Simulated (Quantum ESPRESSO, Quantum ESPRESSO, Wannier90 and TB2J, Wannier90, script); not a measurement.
**TB2J couplings of LiTiTe2 against self-consistent energies**

Aim: exchange couplings of LiTiTe2 from a Wannier model, and a test of them on the energies of other orders.

Method: PBE, plane waves, collinear spins, in Quantum ESPRESSO, Wannier90 and TB2J.

### Step 1. The starting structure

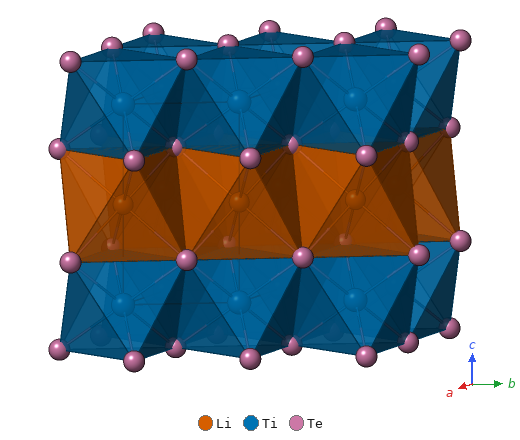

The starting structure, seen slightly off an axis (lithium orange, titanium blue, tellurium pink). 1×2×1 cells are drawn. Some periodic images of atoms are drawn too.

The cell is taken from the Materials Project. The cell comes from a database of computed structures and need not be a phase that has been made.

### Step 2. The magnetic state

Isotropic couplings come from the two spin channels of a collinear state, so this run has no spin–orbit coupling. It also sets the energy scale for the windows.

Starting order: parallel moments.

File scf.in:

```
&control
  calculation = 'scf', prefix = 'w', outdir = './tmp', pseudo_dir = './pseudo'
/
&system
  ibrav = 0, nat = 4, ntyp = 3
  ecutwfc = 71
  occupations = 'smearing', smearing = 'fd', degauss = 0.003675
  nbnd = 32
  nspin = 2
  starting_magnetization(2) = 0.125
/
&electrons
  conv_thr = 1e-09, mixing_beta = 0.4, mixing_mode = 'plain', electron_maxstep = 100
/
CELL_PARAMETERS angstrom
 4.00214553 0.00000000 0.00000000
 -2.00107277 3.46595970 0.00000000
 0.00000000 0.00000000 6.87854798
ATOMIC_SPECIES
 Li 1.0 Li.upf
 Ti 1.0 Ti.upf
 Te 1.0 Te.upf
ATOMIC_POSITIONS crystal
 Li 0.00000000 0.00000000 0.50000000
 Ti 0.00000000 0.00000000 0.00000000
 Te 0.33333333 0.66666667 0.23863635
 Te 0.66666667 0.33333333 0.76136365
K_POINTS automatic
 6 6 3 0 0 0
```

Command:

```console
> OMP_NUM_THREADS=1 mpirun -n 4 pw.x -nk 4 -in scf.in > scf.out
```

What it wrote:

```text
[excerpt: banner, timings and solver notes left out]
Program PWSCF v.7.5 starts
     bravais-lattice index     =            0
     lattice parameter (alat)  =       7.5630  a.u.
     unit-cell volume          =     643.8871 (a.u.)^3
     number of atoms/cell      =            4
     number of atomic types    =            3
     number of electrons       =        47.00
     number of Kohn-Sham states=           32
     kinetic-energy cutoff     =      71.0000  Ry
     charge density cutoff     =     284.0000  Ry
     scf convergence threshold =      1.0E-09
     mixing beta               =       0.4000
     number of iterations used =            8  plain     mixing
     Exchange-correlation= PBE
                           (   1   4   3   4   0   0   0)
     celldm(1)=   7.562959  celldm(2)=   0.000000  celldm(3)=   0.000000
     celldm(4)=   0.000000  celldm(5)=   0.000000  celldm(6)=   0.000000
     crystal axes: (cart. coord. in units of alat)
               a(1) = (   1.000000   0.000000   0.000000 )
               a(2) = (  -0.500000   0.866025   0.000000 )
               a(3) = (   0.000000   0.000000   1.718715 )
     reciprocal axes: (cart. coord. in units 2 pi/alat)
               b(1) = (  1.000000  0.577350 -0.000000 )
               b(2) = (  0.000000  1.154701  0.000000 )
               b(3) = (  0.000000 -0.000000  0.581830 )
     PseudoPot. # 1 for Li read from file:
     ./pseudo/Li.upf
     Pseudo is Norm-conserving, Zval =  3.0
     Generated using ONCVPSP code by D. R. Hamann
     PseudoPot. # 2 for Ti read from file:
     ./pseudo/Ti.upf
     Pseudo is Norm-conserving + core correction, Zval = 12.0
     Generated using ONCVPSP code by D. R. Hamann
     PseudoPot. # 3 for Te read from file:
     ./pseudo/Te.upf
     Pseudo is Norm-conserving + core correction, Zval = 16.0
     Generated using ONCVPSP code by D. R. Hamann
     atomic species   valence    mass     pseudopotential
     Li                3.00     1.00000     Li( 1.00)
     Ti               12.00     1.00000     Ti( 1.00)
     Te               16.00     1.00000     Te( 1.00)
     Starting magnetic structure
     atomic species   magnetization
     Li              0.000
     Ti              0.125
     Te              0.000
[... cut ...]
          k = 0.3333 0.5774 0.1939 (  6537 PWs)   bands (ev):
   -47.6380 -37.2435 -27.2196 -27.2180 -27.2180 -27.2158 -27.2086 -27.2083
   -27.2083 -27.2072 -27.1970 -27.1970 -23.9718 -23.9718 -23.7429  -1.3064
    -1.3064   5.2311   5.3559   5.3559   6.1697   7.2267   7.2267  10.5457
    10.6863  10.6863  11.7132  11.7132  13.7923  14.2094  14.2094  15.8301
          k = 0.0000 0.1925-0.1939 (  6501 PWs)   bands (ev):
   -47.6390 -37.2438 -27.2208 -27.2201 -27.2178 -27.2160 -27.2099 -27.2092
   -27.2080 -27.2074 -27.1993 -27.1989 -23.9604 -23.9549 -23.7511  -2.4109
    -1.8065   5.3049   6.4774   7.4568   7.5019   7.8877   8.4802  10.1504
    10.6578  10.8568  11.4299  12.0571  14.5540  14.8816  15.6879  16.0125
          k = 0.0000 0.3849-0.1939 (  6509 PWs)   bands (ev):
   -47.6384 -37.2436 -27.2202 -27.2200 -27.2178 -27.2150 -27.2101 -27.2088
   -27.2080 -27.2066 -27.1981 -27.1975 -23.9740 -23.9575 -23.7464  -1.8405
    -1.5384   5.1496   5.5086   6.5939   7.1714   7.3652   7.8752   9.8588
    10.8119  10.8482  11.8485  12.0827  13.3288  14.2347  14.5081  15.5800
          k =-0.1667 0.4811-0.1939 (  6509 PWs)   bands (ev):
   -47.6382 -37.2435 -27.2205 -27.2190 -27.2166 -27.2159 -27.2096 -27.2089
   -27.2078 -27.2066 -27.1974 -27.1970 -23.9771 -23.9625 -23.7440  -1.4953
    -1.3851   4.8545   5.1939   6.4510   6.7689   7.0358   7.3938  10.2423
    10.6392  10.8902  11.4456  12.2780  13.2651  14.3525  14.7174  15.4335
     the Fermi energy is     9.5914 ev
!    total energy              =    -552.79792700 Ry
     estimated scf accuracy    <          8.3E-10 Ry
     smearing contrib. (-TS)   =      -0.00091747 Ry
     internal energy E=F+TS    =    -552.79700952 Ry
     The total energy is F=E-TS. E is the sum of the following terms:
     one-electron contribution =    -269.23008493 Ry
     hartree contribution      =     148.07820903 Ry
     xc contribution           =    -119.46229201 Ry
     ewald contribution        =    -312.18284162 Ry
     total magnetization       =     0.94 Bohr mag/cell
     absolute magnetization    =     1.18 Bohr mag/cell
     convergence has been achieved in  12 iterations
     XML data file, charge density, pseudopotentials, collected wavefunctions
     Called by init_run:
     Called by electrons:
     Called by c_bands:
     Called by *egterg:
     Called by h_psi:
                                        0.00s GPU  (     463 calls)
     General routines
     Parallel routines
=------------------------------------------------------------------------------=
   JOB DONE.
=------------------------------------------------------------------------------=
=------------------------------------------------------------------------------=
   JOB DONE.
=------------------------------------------------------------------------------=
```

It took 36 s on 4 MPI ranks of Arm Neoverse V2, shared host.

Numbers from this step:

```yaml
fermi_energy: 9.591 eV
magnetization: 0.94 μB
absolute_magnetization: 1.18 μB
```

Spin moment in the sphere by atom:

| atom | spin moment in the sphere (μB) |
| --- | --- |
| Li1 | 0.001 |
| Ti2 | 0.825 |
| Te3 | -0.040 |
| Te4 | -0.040 |

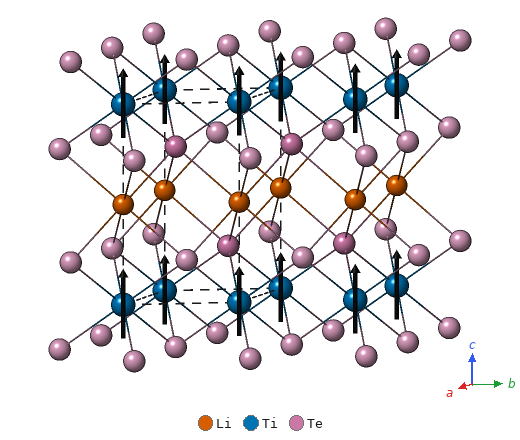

Spin moment in the sphere as arrows, the longest 0.825 μB. Up and down stand for the sign. Arrows give size and sign along the axis of quantisation, drawn up and down the page. 1×2×1 cells are drawn. Some periodic images of atoms are drawn too.

The run ends ferromagnetic, in the typed pattern.

### Step 3. Non-self-consistent run

This interface needs every point of a uniform mesh, without symmetry, and many empty states for the outer window.

File nscf.in:

```
&control
  calculation = 'nscf', prefix = 'w', outdir = './tmp', pseudo_dir = './pseudo', verbosity = 'low'
/
&system
  ibrav = 0, nat = 4, ntyp = 3
  ecutwfc = 71
  occupations = 'smearing', smearing = 'fd', degauss = 0.003675
  nbnd = 38
  nspin = 2
  starting_magnetization(2) = 0.125
  nosym = .true., noinv = .true.
/
&electrons
  conv_thr = 1e-09, mixing_beta = 0.4, mixing_mode = 'plain', electron_maxstep = 100, diago_full_acc = .true.
/
CELL_PARAMETERS angstrom
 4.00214553 0.00000000 0.00000000
 -2.00107277 3.46595970 0.00000000
 0.00000000 0.00000000 6.87854798
ATOMIC_SPECIES
 Li 1.0 Li.upf
 Ti 1.0 Ti.upf
 Te 1.0 Te.upf
ATOMIC_POSITIONS crystal
 Li 0.00000000 0.00000000 0.50000000
 Ti 0.00000000 0.00000000 0.00000000
 Te 0.33333333 0.66666667 0.23863635
 Te 0.66666667 0.33333333 0.76136365
K_POINTS crystal
48
 0.0000000000 0.0000000000 0.0000000000 0.02083333
 0.0000000000 0.0000000000 0.3333333333 0.02083333
 0.0000000000 0.0000000000 0.6666666667 0.02083333
 ... (the rest of the uniform mesh)
```

Command:

```console
> OMP_NUM_THREADS=1 mpirun -n 4 pw.x -nk 4 -in nscf.in > nscf.out
```

What it wrote:

```text
[excerpt: banner, timings and solver notes left out]
[banner, memory and clock lines left out]
     bravais-lattice index     =            0
     lattice parameter (alat)  =       7.5630  a.u.
     unit-cell volume          =     643.8871 (a.u.)^3
     number of atoms/cell      =            4
     number of atomic types    =            3
     number of electrons       =        47.00
     number of Kohn-Sham states=           38
     kinetic-energy cutoff     =      71.0000  Ry
     charge density cutoff     =     284.0000  Ry
[...]
-47.6381 -37.2435 -27.2204 -27.2182 -27.2170 -27.2164 -27.2092 -27.2090
   -27.2079 -27.2069 -27.1974 -27.1971 -23.9752 -23.9642 -23.7440  -1.5341
    -1.3485   5.0754   5.2140   6.2125   6.6307   6.9494   7.5002  10.3672
    10.5805  10.8539  11.4075  12.0879  13.6641  14.1548  14.9558  15.9203
    16.4939  16.9690  17.3428  18.2937  19.1312  20.7233
     the Fermi energy is     9.5811 ev
     (compare with:     9.5914 eV, computed in scf)
     XML data file, pseudopotentials, collected wavefunctions
                                        0.00s GPU  (    1202 calls)
                                        0.00s GPU  (    1202 calls)
```

The job ended after 72 s (4 MPI ranks).

### Step 4. The interface to Wannier90, spin up

Overlaps and projections are written for Wannier90; the same call with spin_component = 'down' serves the other channel.

File pw2wan.in:

```
&inputpp
  outdir = './tmp', prefix = 'w', seedname = 'w_up'
  write_mmn = .true., write_amn = .true., spin_component = 'up'
/
```

Command:

```console
> OMP_NUM_THREADS=1 mpirun -n 4 pw2wannier90.x -in pw2wan.in > pw2wannier90_up.out
```

What it wrote:

```text
[excerpt: banner, timings and solver notes left out]
[banner, memory and clock lines left out]
     Reading nscf_save data
     ./tmp/w.save/
     IMPORTANT: XC functional enforced from input :
     Exchange-correlation= PBE
                           (   1   4   3   4   0   0   0)
     Any further DFT definition will be discarded
     Please, verify this is what you really want
     Reading collected, re-writing distributed wavefunctions
      Spin CASE ( up )
  Wannier mode is: standalone
  -----------------
  *** Reading nnkp
  -----------------
[...]
[... cut ...]
    0.500005    0.288672    1.308561  1  2  1    1.000000
    0.500005    0.288672    1.308561  1  3  1    1.000000
  Reading data about k-point neighbours
  All neighbours are found
  Opening pp-files
  *** Compute  A projections
  Number of local k points =       96
  AMN calculated
  ---------------
  *** Compute  M
  ---------------
  Number of local k points =       96
  MMN calculated
  *** Orbital terms are not computed
  *** SHC terms are not computed
  ----------------
  *** Write bands
  ----------------
  *** Plot info is not printed
  *** Parity info is not printed
  ------------
  *** Stop pp
  ------------
     Internal routines:
     Internal routines:
```

It took 13 s on 4 MPI ranks.

### Step 5. A variant

This run tests a mistake that is easy to make.

File w_up.win:

```
num_wann = 14
num_bands = 23
exclude_bands = 1-15
dis_win_max = 18.16
dis_froz_max = 15.67
dis_num_iter = 200
dis_conv_tol = 1e-7
dis_mix_ratio = 0.8
num_iter = 100
conv_tol = 1e-6
conv_window = 4
num_print_cycles = 50
guiding_centres = true
write_hr = true
write_xyz = true
begin projections
f=0.000000,0.000000,0.000000:s;d
f=0.333333,0.666667,0.238636:s;p
f=0.666667,0.333333,0.761364:s;p
end projections
begin unit_cell_cart
ang
 4.00214553 0.00000000 0.00000000
 -2.00107277 3.46595970 0.00000000
 0.00000000 0.00000000 6.87854798
end unit_cell_cart
begin atoms_frac
Li 0.00000000 0.00000000 0.50000000
Ti 0.00000000 0.00000000 0.00000000
Te 0.33333333 0.66666667 0.23863635
Te 0.66666667 0.33333333 0.76136365
end atoms_frac
mp_grid = 4 4 3
begin kpoints
 0.0000000000 0.0000000000 0.0000000000
 0.0000000000 0.0000000000 0.3333333333
 0.0000000000 0.0000000000 0.6666666667
 ... (the rest of the uniform mesh)
end kpoints
```

Command:

```console
> OMP_NUM_THREADS=1 wannier90.x w_up > wannier90_bad.out
```

What it wrote:

```text
[excerpt: banners, tables of k-points and intermediate centres left out]
                                    SYSTEM
                                    ------
                              Lattice Vectors (Ang)
                    a_1     4.002146   0.000000   0.000000
                    a_2    -2.001073   3.465960   0.000000
                    a_3     0.000000   0.000000   6.878548
                   Unit Cell Volume:      95.41423  (Ang^3)
                        Reciprocal-Space Vectors (Ang^-1)
                    b_1     1.569954   0.906413  -0.000000
[...]
|                   Outer:   -2.80730  to   18.16000  (eV)                   |
 |                   Inner:   -2.80730  to   15.67000  (eV)                   |
 +----------------------------------------------------------------------------+
 ERROR AT K-POINT    1 THERE ARE 17 BANDS INSIDE THE INNER WINDOW AND ONLY14 TARGET BANDS
BANDS: (eV)  -2.80730   -1.65589    4.22906    7.21006    7.21006    8.86878    9.27730    9.27730    9.34782    9.34782
   9.36642   11.78736   11.78736   13.07398   13.34629   15.30724   15.30724   16.90480   17.07044   17.39922
  17.39923
 Exiting.......
 dis_windows: More states in the frozen window than target WFs
 (rank: 0)
```

The run ended with an error.

The program's message: “dis_windows: More states in the frozen window than target WFs”

The fault put into the input: more frozen states than functions.

Every frozen state needs a function of its own, and at some k-point this window holds more states than there are functions. The top of the frozen window has to come down.

### Step 6. Subspace and localisation, spin up

Wannier90 first disentangles the subspace, then fixes the gauge.

w_up.win: that of step 5 with these lines changed.

```diff
@@ -4,3 +4,3 @@
 dis_win_max = 18.16
-dis_froz_max = 15.67
+dis_froz_max = 12.59
 dis_num_iter = 200
```

Command:

```console
> OMP_NUM_THREADS=1 mpirun -n 4 wannier90.x w_up > wannier90_up.out
```

What it wrote:

```text
[excerpt: banners, tables of k-points and intermediate centres left out]
                                    SYSTEM
                                    ------
                              Lattice Vectors (Ang)
                    a_1     4.002146   0.000000   0.000000
                    a_2    -2.001073   3.465960   0.000000
                    a_3     0.000000   0.000000   6.878548
                   Unit Cell Volume:      95.41423  (Ang^3)
                        Reciprocal-Space Vectors (Ang^-1)
                    b_1     1.569954   0.906413  -0.000000
[...]
 All done: wannier90 exiting
```

Hardware: 4 MPI ranks.

Wannier90's subspace iteration was stopped at its cap, which is common practice; the check of the interpolation is the first test of the model.

Numbers from this step:

| Property | Result |
| --- | --- |
| gauge-invariant spread | 24.34 Å² |
| diagonal spread | 0.09191 Å² |
| off-diagonal spread | 5.456 Å² |
| total spread | 29.89 Å² |

Interpolated by postw90 (geninterp) along a path through the zone, the model misses the run's bands near the Fermi energy by 21 meV r.m.s. (179 meV at most).

### Step 7. Subspace and localisation, spin down

w_dn.win is the same file as w_up.win; the overlaps are those of the other spin channel.

Command:

```console
> OMP_NUM_THREADS=1 mpirun -n 4 wannier90.x w_dn > wannier90_dn.out
```

What it wrote:

```text
[excerpt: banners, tables of k-points and intermediate centres left out]
                                    SYSTEM
                                    ------
                              Lattice Vectors (Ang)
                    a_1     4.002146   0.000000   0.000000
                    a_2    -2.001073   3.465960   0.000000
                    a_3     0.000000   0.000000   6.878548
                   Unit Cell Volume:      95.41423  (Ang^3)
                        Reciprocal-Space Vectors (Ang^-1)
                    b_1     1.569954   0.906413  -0.000000
[...]
 All done: wannier90 exiting
```

Wannier90's subspace iteration was stopped at its cap, which is common practice; the check of the interpolation is the first test of the model.

Read from the output:

- gauge-invariant spread: 24.97 Å²
- diagonal spread: 0.08015 Å²
- off-diagonal spread: 6.137 Å²
- total spread: 31.19 Å²

Interpolated by postw90 (geninterp) along a path through the zone, the model misses the run's bands near the Fermi energy by 18 meV r.m.s. (109 meV at most).

[end of part 1 of 2]

[Logs and program files are shortened in this print: banners, set-up blocks, solver, clock and traceback lines can be left out without a mark of their own.]

[Logs are printed without paths, hosts, clocks, repeated set-up lines and the standing remarks that a program may print on its own settings, such as how far it seeks lower states.]

[Hosts, paths, dates, database ids (printed as entryN), source tags and the programs' standing remarks are cut or masked in the printed files.]

[Where a cell is said to come from a database of computed structures, the database is the Materials Project.]

[Lattice constants of own cells that a recipe calls measured were typed without a cited source.]
